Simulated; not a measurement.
# Lattice vibrations of LiBr along high-symmetry lines

LiBr, cubic, space group Fm3̄m (No. 225); a = 5.310 Å. Frequencies computed with LDA in Quantum ESPRESSO and phonopy from the forces in 3 × 3 × 3 supercells with displaced atoms (a plane-wave cutoff of 612 eV and 6 × 6 × 6 k-points for the unit cell), at the computed lattice constants.

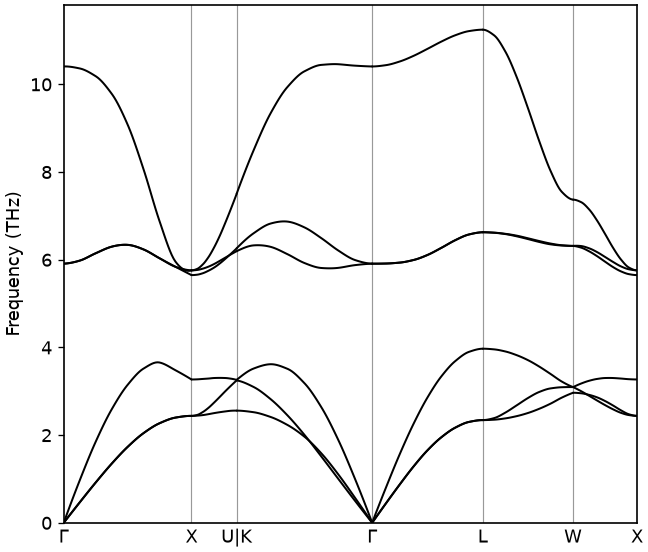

## Read from the plot

1. What do the slopes of the acoustic branches at Γ tell?
2. How many atoms does the primitive cell hold, judging by the number of branches?
3. What is the highest frequency on the path, in THz and in cm⁻¹?
4. Which of the acoustic branches coincide along a line from Γ?

## Answers

1. The slopes of the acoustic branches next to Γ give speeds of sound towards X of 2.0 km/s for the two transverse waves and 4.1 km/s for the longitudinal one.
2. Two: there are 6 branches, three for each atom.
3. 11.25 THz, which is 375 cm⁻¹.
4. Along Γ–X, for example, the two lowest branches coincide: they are the transverse acoustic pair, which reaches 2.44 THz at X.

The LO–TO splitting is included. It puts the highest mode at Γ, approached from X, at 10.41 THz; without it all modes there would lie at 5.91 THz or below.

Wall times in the study that this comes from, which may hold more runs than are used here (LDA, LiBr, cutoff 45 Ry), on shared hosts:

| program | run | atoms | k-mesh | supercell | hardware | runs | wall time |
| --- | --- | --- | --- | --- | --- | --- | --- |
| Quantum ESPRESSO's pw.x | SCF | 2 | 6×6×6 | – | 8 MPI ranks of Intel Xeon at 2.70GHz | 1 | 3.1 s |
| Quantum ESPRESSO's pw.x | cell relaxation | 2 | 8×8×8 | – | 8 MPI ranks of Intel Xeon at 2.70GHz | 1 | 12 s |
| Quantum ESPRESSO's pw.x | SCF | 2 | 8×8×8 | – | 8 MPI ranks of Intel Xeon at 2.70GHz | 1 | 3.6 s |
| Quantum ESPRESSO's ph.x | phonons by linear response | 2 | 8×8×8 | – | 8 MPI ranks of Intel Xeon at 2.70GHz | 1 | 32 s |
| Quantum ESPRESSO's pw.x | SCF | 54 in the unit cell | 2×2×2 | 3×3×3 | 4 MPI ranks of Intel Xeon at 2.70GHz | 2 | 15 to 16 min each |

Each time is that of one step. Some steps read the files of earlier runs, which need not all be listed here.

[This study's Quantum ESPRESSO runs used version 7.5.]
